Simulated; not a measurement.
**Vibrations at H_i in Na2WO4 (Fd-3m)**

Which modes are local to H_i in Na2WO4 (Fd-3m), and how do they shift with mass?

Method: plane-wave PAW DFT, PBEsol; finite-displacement force constants among the atoms nearest to a defect, the others at rest.

## 1. The structure

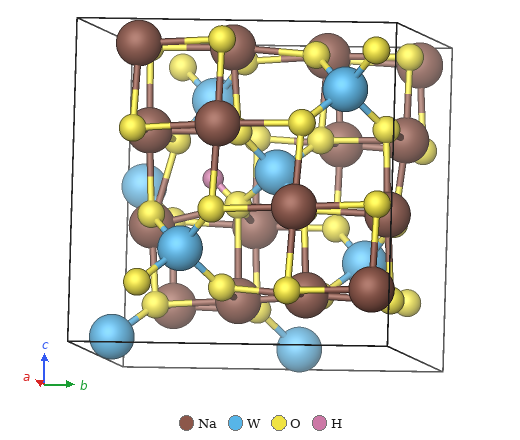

The cell as given, slightly off an axis (sodium brown, tungsten blue, oxygen yellow, hydrogen pink).

The cell holds 57 atoms: 16 Na, 8 W, 32 O and 1 H. Cell: a = 9.109 Å, b = 9.109 Å, c = 9.109 Å, α = 90.0°, β = 90.0°, γ = 90.0°. It derives from Na2WO4 (space group Fd-3m). Nearest the centre at fractional (0.443, 0.443, 0.443): O53 at 0.92 Å, W24 at 1.01 Å, H57 at 1.66 Å, O52 at 2.24 Å, O42 at 2.31 Å, O47 at 2.34 Å, O25 at 3.05 Å, Na9 at 3.08 Å. The cell carries charge +1.

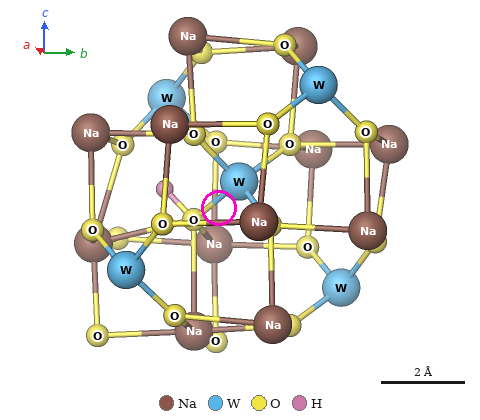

The atoms within 5 Å of the centre. A ring marks the centre wherever it is empty.

The cell's shortest repeat is 9.1 Å.

## 2. Vibrational modes, charge +1

Forces under small displacements give the force constants. A mode that lives on the defect needs only the atoms around it, at up to six displacements each.

The 14 atoms nearest to the defect's light atom are displaced in turn, the others stay at rest.

phon.qp1.n14/input.yaml

```yaml
crystal:
  lattice:
    - [9.1091061, 0.0, 0.0]
    - [0.0, 9.1091061, 0.0]
    - [0.0, 0.0, 9.1091061]
  atoms:
    - { symbol: Na, position: [0.11369721887, 0.37335872433, 0.37095686227] }
    - { symbol: Na, position: [0.12638705247, 0.87568773707, 0.87410164635] }
    - { symbol: Na, position: [0.62926953728, 0.37841873966, 0.88234214325] }
    - { symbol: Na, position: [0.63236636025, 0.87702637429, 0.37366028896] }
    - { symbol: Na, position: [0.37510016405, 0.09604021923, 0.34822882137] }
    - { symbol: Na, position: [0.37664849174, 0.63081107105, 0.87938505086] }
    - { symbol: Na, position: [0.87581058788, 0.12732725059, 0.87256980913] }
    - { symbol: Na, position: [0.88021987483, 0.62761483775, 0.37397732125] }
    - { symbol: Na, position: [0.37262709457, 0.3724286159, 0.11949786839] }
    - { symbol: Na, position: [0.37831307644, 0.88327744362, 0.62319359323] }
    - { symbol: Na, position: [0.87921330783, 0.38073679531, 0.62838803976] }
    - { symbol: Na, position: [0.87693942837, 0.87664523538, 0.12295435982] }
    - { symbol: Na, position: [0.12173111539, 0.12599081795, 0.12013795812] }
    - { symbol: Na, position: [0.12378437304, 0.63395052504, 0.62626432816] }
    - { symbol: Na, position: [0.6332228944, 0.1255735797, 0.62197376599] }
    - { symbol: Na, position: [0.62804779254, 0.62825742947, 0.12082909785] }
    - { symbol: W, position: [0.24951947936, 0.25923911384, 0.74653381722] }
    - { symbol: W, position: [0.25348191875, 0.74360235719, 0.25052780887] }
    - { symbol: W, position: [0.74664949681, 0.2512180099, 0.25066743529] }
    - { symbol: W, position: [0.75251195394, 0.75475945286, 0.74925106311] }
    - { symbol: W, position: [0.0046338127, 0.00353335789, 0.49661590199] }
    - { symbol: W, position: [0.00117182148, 0.50197903837, 0.0006539633] }
    - { symbol: W, position: [0.50058875935, 0.00269093287, -0.00694135853] }
    - { symbol: W, position: [0.50680635086, 0.50570643414, 0.50822274727] }
    - { symbol: O, position: [0.36517374199, 0.16531383416, 0.61245240851] }
    - { symbol: O, position: [0.3668863627, 0.62852082752, 0.13916262551] }
    - { symbol: O, position: [0.86063776173, 0.13986315922, 0.13635411792] }
    - { symbol: O, position: [0.86448438127, 0.64141566575, 0.63481628947] }
    - { symbol: O, position: [0.13463175893, 0.37551429724, 0.64063861297] }
    - { symbol: O, position: [0.14292014596, 0.86049931477, 0.13850318915] }
    - { symbol: O, position: [0.63132279142, 0.36548786996, 0.14041952771] }
    - { symbol: O, position: [0.63857758526, 0.86676466937, 0.6349330975] }
    - { symbol: O, position: [0.14263802883, 0.13760070483, 0.85543695289] }
    - { symbol: O, position: [0.14158221508, 0.63036349308, 0.36528098055] }
    - { symbol: O, position: [0.63249551298, 0.137866202, 0.36367285854] }
    - { symbol: O, position: [0.63943959673, 0.64122406865, 0.86233526373] }
    - { symbol: O, position: [0.36360759808, 0.36936296218, 0.86013780327] }
    - { symbol: O, position: [0.36992166924, 0.85222569264, 0.36497794609] }
    - { symbol: O, position: [0.85765373687, 0.36492451003, 0.36556098156] }
    - { symbol: O, position: [0.86625590023, 0.86806749017, 0.86208274101] }
    - { symbol: O, position: [0.38431586614, 0.11617450191, 0.10306367048] }
    - { symbol: O, position: [0.39547603864, 0.62005458639, 0.61742092106] }
    - { symbol: O, position: [0.89226703791, 0.11811534866, 0.6093501889] }
    - { symbol: O, position: [0.88792289568, 0.61466377184, 0.11464039356] }
    - { symbol: O, position: [0.1145861936, 0.38738341615, 0.11290695525] }
    - { symbol: O, position: [0.11925557004, 0.89213738355, 0.61033408293] }
    - { symbol: O, position: [0.62171132695, 0.40149480118, 0.62280000434] }
    - { symbol: O, position: [0.61162818596, 0.89079491203, 0.10975471318] }
    - { symbol: O, position: [0.11848665272, 0.1159326968, 0.38226620605] }
    - { symbol: O, position: [0.11454147851, 0.61532538702, 0.88767170868] }
    - { symbol: O, position: [0.61283842581, 0.11714082121, 0.8798637765] }
    - { symbol: O, position: [0.61204211462, 0.61197474488, 0.38551443267] }
    - { symbol: O, position: [0.38568305073, 0.36537955239, 0.41470037017] }
    - { symbol: O, position: [0.38772558719, 0.8897377855, 0.87925314016] }
    - { symbol: O, position: [0.8882317543, 0.38829797828, 0.88759397533] }
    - { symbol: O, position: [0.89120241353, 0.88898270382, 0.38485262209] }
    - { symbol: H, position: [0.3737016375, 0.28299438033, 0.49563603753] }
  host:
    repeats: [1, 1, 1]
    atoms:
      - { symbol: Na, position: [0.125, 0.375, 0.375] }
      - { symbol: Na, position: [0.125, 0.875, 0.875] }
      # ... 54 more atoms of the perfect host
total_charge: 1
basis:
  ecutwfc: 420
  xc_grid: 2
hamiltonian:
  xc: pbesol
kpoints:
  mp_grid: { grid: [1, 1, 1] }
scf:
  occupations: { method: fermi_dirac, width: 0.01 }
  max_iter: 100
output: {}
checkpoint:
  read: "../qp1.relax_smeared.run"
  write: "../phon.qp1.n14.run"
  compress: false
  write_wavefunctions: false
  write_every: 100000
phonons:
  supercell: [1, 1, 1]
  displaced_sites: [0, 4, 14, 16, 23, 24, 28, 34, 36, 41, 46, 48, 52, 56]
```

Command:

```console
> dft run input.yaml --threads 4 --pin off --max-ram 7536MiB --backend cpu --events-out ev --progress --plain --runs-dir out
```

Numbers of over 12 decimals in the logs are rounded to 6 here.

Log:

```text
[... repeated set-up lines and file paths are left out, and long positions are rounded to six places ...]
Engine: dft, x86_64-unknown-linux-gnu
Pseudopotentials: kind: paw
Pseudopotential: Na, paw, valence charge 9, recommended cutoff 420 eV (normal), Na.paw
Pseudopotential: W, paw, valence charge 14, recommended cutoff 420 eV (normal), W.paw
Pseudopotential: O, paw, valence charge 6, recommended cutoff 420 eV (normal), O.paw
Pseudopotential: H, paw, valence charge 1, recommended cutoff 420 eV (normal), H.paw
Functional definition: PBEsol
  exchange = pbesol_x
  correlation = pbesol_c
Crystal: 57 atoms, lattice volume = 755.835 Å³
Basis set: ecut = 420 eV, 14771 PW (Γ), exchange–correlation on 128×128×128 points (8 copies of the dense FFT grid, shifted against one another)
Bands: 281, of which v1, the nominal top of the filled ones, is band 224 counted from 1 (223 counted from 0)
Symmetry: 1 space group operations
k-points: 1
Non-local potential: Na, projectors of the file, l = 0: 3, l = 1: 2, l = 2: 1
Non-local potential: W, projectors of the file, l = 0: 3, l = 1: 2, l = 2: 2, l = 3: 1
Non-local potential: O, projectors of the file, l = 0: 2, l = 1: 2, l = 2: 1
Non-local potential: H, projectors of the file, l = 0: 2, l = 1: 1
PAW form: soft (Blöchl's): semilocal exchange-correlation on the pseudo side does not see the compensation charge
PAW frozen core: Na, regenerated for the run's functional, and the local potential with it (the file was generated under x = pbe(κ = 0.804, μ = 0.219515), c = pbe(β = 0.066725))
PAW frozen core: W, regenerated for the run's functional, and the local potential with it (the file was generated under x = pbe(κ = 0.804, μ = 0.219515), c = pbe(β = 0.066725))
PAW frozen core: O, regenerated for the run's functional, and the local potential with it (the file was generated under x = pbe(κ = 0.804, μ = 0.219515), c = pbe(β = 0.066725))
PAW one-centre angular grid: Na, 110 points (default); XC on 64 Gauss nodes
PAW one-centre angular grid: W, 590 points (default); XC on 64 Gauss nodes
PAW one-centre angular grid: O, 110 points (default); XC on 64 Gauss nodes
PAW one-centre angular grid: H, 110 points (default); XC on 64 Gauss nodes
Initial density: read from a saved state, or passed on in memory by an earlier SCF of this step, an earlier step, the calling program or the single point that the run made first
Stability of the state it starts from, as read at its close in the unpolarized treatment: not read negative (Ritz values of 1 − χ₀K, real part plus size of imaginary part, from 1.1 to 1.7, by its mixing steps under no symmetry)
Initial wavefunctions: those read from a saved state, or passed on in memory by an earlier step or the calling program
Functional: x = pbesol(κ = 0.804, μ = 0.123457), c = pbesol(β = 0.046)
iter 1 solved again at ethr=1.74e-11 eV; its pass at ethr=3.10e-3 eV (dr2=7.81e-8 eV) is discarded
SCF iter   1: F=—  HF=-123675.304503 eV  |F-HF|=—  |Δ(HF+E_count)|=         —  Δρ=3.41e-6  dr2=7.87e-8  ethr=1.74e-11  ⟨swp⟩=1.0  Hψ=766  notcnv=0
preconditioner: auto → Resta (q_TF=auto, 2.501 Å⁻¹)  ε∞=3.4  [insulator: Δε(μ)=4.234 eV  Ē_g=16.356 eV  σ=0.010 eV  W_gap=1.00  n_scr=202 (ndim 8)  ℏωp=25.3 eV  f_vac=0.051  D(μ)=0.00/eV (n_scr^D=0)  ε∞_Penn≈3.4]
SCF iter   2: F=—  HF=-123675.304503 eV  |F-HF|=—  |Δ(HF+E_count)|=   4.45e-9  Δρ=1.71e-6  dr2=2.56e-8  ethr=1.74e-11  ⟨swp⟩=2.0  Hψ=409  notcnv=0
SCF iter   3: F=—  HF=-123675.304503 eV  |F-HF|=—  |Δ(HF+E_count)|=   3.99e-9  Δρ=1.05e-6  dr2=1.05e-8  ethr=5.71e-12  ⟨swp⟩=2.0  Hψ=377  notcnv=0
SCF iter   4: F=—  HF=-123675.304503 eV  |F-HF|=—  |Δ(HF+E_count)|=   2.62e-9  Δρ=4.01e-7  dr2=1.23e-9  ethr=2.34e-12  ⟨swp⟩=2.0  Hψ=457  notcnv=0
SCF iter   5: F=—  HF=-123675.304503 eV  |F-HF|=—  |Δ(HF+E_count)|=  5.82e-11  Δρ=1.57e-7  dr2=1.60e-10  ethr=1.00e-12  ⟨swp⟩=2.0  Hψ=378  notcnv=0
[...]
SCF 9 converged in 13 iterations: F = -123675.304454 eV  dr2 = 1.40e-12
[...]
SCF 10 converged in 10 iterations: F = -123675.304452 eV  dr2 = 1.85e-12
[...]
SCF 11 converged in 13 iterations: F = -123675.304453 eV  dr2 = 1.21e-12
[...]
SCF 12 converged in 10 iterations: F = -123675.304452 eV  dr2 = 2.28e-12
[...]
SCF 13 converged in 13 iterations: F = -123675.304452 eV  dr2 = 8.07e-13
[...]
SCF 14 converged in 10 iterations: F = -123675.304446 eV  dr2 = 3.04e-12
[...]
SCF 81 converged in 13 iterations: F = -123675.304494 eV  dr2 = 2.28e-12
[...]
SCF 82 converged in 11 iterations: F = -123675.304493 eV  dr2 = 2.55e-12
[...]
SCF 83 converged in 13 iterations: F = -123675.304495 eV  dr2 = 1.92e-12
[...]
SCF 84 converged in 11 iterations: F = -123675.304492 eV  dr2 = 2.25e-12
[...]
SCF 85 converged in 13 iterations: F = -123675.304491 eV  dr2 = 1.92e-12
SCF converged after 6 iterations
Free energy (F): -123675.304503 eV
Harris-Foulkes:  -123675.304503 eV  (|F-HF|=7.28e-11)
Internal energy: -123675.304503 eV  (E = F + TS)
E sigma→0 (E₀):  -123675.304503 eV
Fermi energy:    6.581366 eV
--- Per-component energies (eV) ---
  E_band       = -5806.338749
  E_kinetic    = 11098.904849
  E_local      = -40192.054503  (includes V_loc(G=0)·N_el)
  E_nonlocal   = 3421.102520
  E_hartree    = 14153.733715
  E_xc         = -5051.819435
  E_vxc        = -5671.687296  (∫ρ·V_xc dr)
  E_paw        = -76411.023401  (= ΣΔE_a)
  E_vpaw       = -2770.149621  (= ΣTr[D̂ρ^β])
  E_aug_tail   = 0.077692  (compensation charges beyond the density's cutoff)
  E_ewald      = -30698.004590
  E_core_change = 3.778651  (= ΣΔE_core)
  E_smearing   = -0.000000  (= −TS)
  E_closure    = -0.000000  (closes the sum)
  E_deformation_potential = 14.278557  (in the stress; not in F)
  Σ components = -123675.304503   (vs F -123675.304503, Δ=0.00e0)
--- Forces (eV/Å), atoms counted from 1 ---
  atom   1  Na     0.00077742     0.00010033     0.00041662
  atom   2  Na    -0.00024798    -0.00085075     0.00019583
  [... 6 atoms left out ...]
  atom   9  Na     0.00056579    -0.00007958     0.00015531
  [... 14 atoms left out ...]
  atom  24  W     -0.00270028    -0.00459810    -0.00069225
  atom  25  O      0.00294819    -0.00016190    -0.00634138
  [... 8 atoms left out ...]
  atom  34  O     -0.00014342    -0.00024517    -0.00026744
  [... 7 atoms left out ...]
  atom  42  O     -0.00274263     0.00149648     0.00148629
  [... 4 atoms left out ...]
  atom  47  O      0.00025699     0.00028909     0.00078633
  [... 4 atoms left out ...]
  atom  52  O      0.00245315     0.00168273    -0.00272589
  atom  53  O      0.00244624     0.00126605     0.00421556
  [... 3 atoms left out ...]
  atom  57  H      0.00382590    -0.00052824    -0.00015648
  max |Σ_I F_I| component: 1.76e-4 eV/Å
--- Band table (eV) ---
  k-point 0: bands = ["-69.1520", "-68.6623", "-68.3901", "-68.3664", [... 273 left out ...] "14.4342", "14.4991", "14.5145", "14.5352"]
--- Phonons: 84 displaced members + reference (amplitude 0.0025 Å, Σ member SCF iterations 995) ---
  symmetry images taken by strict's conditions (phonons.symmetry_images: auto; settled by no image being taken that strict refuses)
  force constants formed among 14 of 57 sites (Na 0, Na 4, Na 14, W 16, W 23, O 24, O 28, O 34, O 36, O 41, O 46, O 48, O 52, H 56); the other 43 at rest. The modes move the named sites alone.
  the frequencies, the zero-point energy and the sums are of the block with the acoustic sum rule laid on its rows. Row sums over every site: 3.7e-3 eV/Å² at the most
  transpose residual: 1.0e-4 eV/Å²
  largest component of a force at the reference: 6.3e-3 eV/Å on a named site, 2.7e-3 eV/Å on a site at rest
  frequencies among the named sites at Γ of the cell (cm⁻¹): 87.03 88.12 91.64 95.15 159.33 171.28 176.67 180.55 183.67 190.69 199.76 202.12 207.85 211.84 227.61 232.93 234.09 241.80 249.15 258.96 271.52 277.36 288.69 296.83 300.13 307.17 317.95 330.93 347.53 [...]
  unstable modes among the named sites: 0
  frequencies as built, with no sum rule (cm⁻¹): 87.03 88.13 91.64 95.15 159.33 171.29 176.61 180.55 183.65 190.70 199.76 202.13 207.86 211.84 227.59 232.93 234.08 241.80 249.16 258.96 271.52 277.37 288.69 296.84 300.13 307.17 317.95 330.93 347.54 350.80 [...]
  zero-point energy: 1.133998 eV/cell   skipped modes (ω ≤ 0): 0
  not written: the harmonic force-constant file, the file of eigenvectors (these modes' are written with the force constants), the density of states and the dispersion, which are of every site
```

Run time: 5.1 min. Hardware: 4 threads of Intel Xeon Platinum 8488C (Sapphire Rapids), shared host; peak memory 1.1 GiB.

In the SCF lines HF is the Harris–Foulkes energy and dr2 the Hartree energy of the density residual, in eV; the loop may stop once dr2 is under the threshold and the program's other checks hold. Hψ counts applications of the Hamiltonian.

Frequencies (cm⁻¹): 87, 88, 92, 95, 159, 171, 177, 181, 184, 191, 200, 202, 208, 212, 228, 233, 234, 242, 249, 259, 272, 277, 289, 297, 300, 307, 318, 331, 348, 351, 378, 691, 750, 810, 811, 848, 877, 903, 925, 974, 1314, 2230.

The highest modes, neighbours within 0.3 cm⁻¹ together, with the atoms that hold the largest share of the mass-weighted motion:

| mode (cm⁻¹) | modes | mostly on | share |
| --- | --- | --- | --- |
| 2230 | 1 | H57 | 0.92 |
| 1314 | 1 | H57 | 0.97 |
| 974 | 1 | H57 | 0.88 |
| 925 | 1 | 2 O atoms | 0.92 |
| 903 | 1 | 3 O atoms | 0.95 |
| 877 | 1 | 2 O atoms | 0.88 |
| 848 | 1 | 2 O atoms | 0.87 |
| 811 | 1 | O35 | 0.94 |
| 810 | 1 | O49 | 0.95 |
| 750 | 1 | O25 | 0.70 |
| 691 | 1 | O53 | 0.80 |
| 378 | 1 | 6 O atoms | 0.70 |

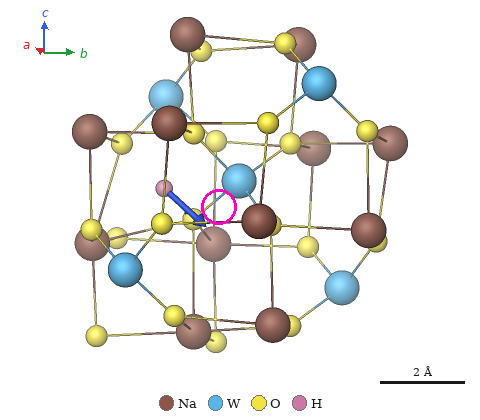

Displacements in the mode at 2230 cm⁻¹; arrows are exaggerated. A ring marks the centre wherever it is empty.

The same force constants with one atom's mass changed (harmonic; one of equivalent atoms and modes; a selection: the three modes with most weight on each atom were tried, and rows pass where the shift fits the atom's share). 0.113 u is the muon, whose zero-point motion makes the harmonic value poor.

| atom | mass (u) | new mass (u) | mode (cm⁻¹) | with the new mass (cm⁻¹) | old over new |
| --- | --- | --- | --- | --- | --- |
| H57 | 1.008 | 0.113 | 2230 | 6411 | 0.348 |
| H57 | 1.008 | 0.113 | 1314 | 3869 | 0.340 |
| H57 | 1.008 | 2.014 | 2230 | 1642 | 1.358 |
| H57 | 1.008 | 2.014 | 1314 | 951 | 1.383 |
| H57 | 1.008 | 3.016 | 2230 | 1395 | 1.598 |
| H57 | 1.008 | 3.016 | 1314 | 794 | 1.656 |
| O25 | 15.999 | 17.999 | 750 | 721 | 1.041 |
| O53 | 15.999 | 17.999 | 691 | 659 | 1.049 |
| O25 | 15.999 | 17.999 | 351 | 344 | 1.019 |
| O25 | 15.999 | 17.999 | 331 | 326 | 1.017 |
| O53 | 15.999 | 17.999 | 307 | 303 | 1.014 |

## 3. Fewer atoms displaced

How many atoms must move for the mode to settle, and what does each cost?

The input phon.qp1.n1/input.yaml has the atoms of phon.qp1.n14/input.yaml; these sections differ:

```yaml
checkpoint:
  read: "../qp1.relax_smeared.run"
  write: "../phon.qp1.n1.run"
  compress: false
  write_wavefunctions: false
  write_every: 100000
phonons:
  supercell: [1, 1, 1]
  displaced_sites: [56]
```

Log:

```text
[...]
Crystal: 57 atoms, lattice volume = 755.835 Å³
Basis set: ecut = 420 eV, 14771 PW (Γ), exchange–correlation on 128×128×128 points (8 copies of the dense FFT grid, shifted against one another)
Bands: 281, of which v1, the nominal top of the filled ones, is band 224 counted from 1 (223 counted from 0)
[... 1 set-up line as in the run before ...]
k-points: 1
[...]
--- Band table (eV) ---
[...]
force constants formed among 1 of 57 sites (H 56); the other 56 at rest. The modes move the named sites alone.
[...]
transpose residual: 6.7e-5 eV/Å²
[...]
frequencies among the named sites at Γ of the cell (cm⁻¹): 939.05 1295.69 2140.26
  unstable modes among the named sites: 0
  frequencies as built, with no sum rule (cm⁻¹): 939.05 1295.69 2140.26
  zero-point energy: 0.271216 eV/cell   skipped modes (ω ≤ 0): 0
[...]
[key lines of the parts left out:]
SCF converged after 6 iterations
Free energy (F): -123675.304503 eV
Fermi energy:    6.581366 eV
```

The job ended after 24 s (4 threads; peak memory 1.1 GiB).

The three highest modes against the number of displaced atoms:

| atoms | modes (cm⁻¹) | time |
| --- | --- | --- |
| 1 | 2140, 1296, 939 | 24 s |
| 2 | 2222, 1310, 956 | 50 s |
| 4 | 2227, 1313, 970 | 88 s |
| 8 | 2229, 1314, 972 | 2.9 min |
| 14 | 2230, 1314, 974 | 5.1 min |

## 4. Summary of results

```yaml
atoms_displaced: 14
highest_modes: 2230, 1314, 974, 925 cm⁻¹
highest_mode_lies_on: H57, share 0.92
```

**Reading.** The highest mode among the displaced atoms lies at 2230 cm⁻¹, with a share of 0.92 on H57. More than 3 % above the host's highest zone-centre mode (925 cm⁻¹, from a linear-response run of the host's unit cell, which may be at another functional or a lower cutoff, so it is good to some per cent) lie 2230 cm⁻¹ (H57), 1314 cm⁻¹ (H57), 974 cm⁻¹ (H57). A mode above the host's spectrum can't spread into the crystal, and holding atoms can only lower the highest mode, so that one is local unless the host has higher modes off the zone centre. In the relaxed cell the nearest neighbours of H57 are O53 at 1.06 Å, O25 at 1.51 Å and Na5 at 2.17 Å. Deuterium moves the 2230 cm⁻¹ mode to 1642 cm⁻¹, a ratio of 1.358 against √2 = 1.414 for a hydrogen on a fixed wall. These values are harmonic: anharmonicity lowers a free stretch of hydrogen by some per cent, and for hydrogen in a short hydrogen bond or a bridge it is much larger. The highest mode is within 1 % of its last value from 2 atoms on, at 50 s against 5.1 min. Limits: harmonic modes at zero temperature, the far atoms held, one cell of 57 atoms sampled at the zone centre, and PBEsol's own bond lengths, which move frequencies by a few per cent.

[Logs are printed without paths, hosts, clocks, repeated set-up lines and the standing remarks that a program may print on its own settings, such as how far it seeks lower states.]

[Hosts, paths, dates, database ids (printed as entryN), source tags and the programs' standing remarks are cut or masked in the printed files.]

[For some hosts the program warned that the k-mesh of the response run may be too coarse for force constants and the static dielectric constant; such warnings are not shown here.]
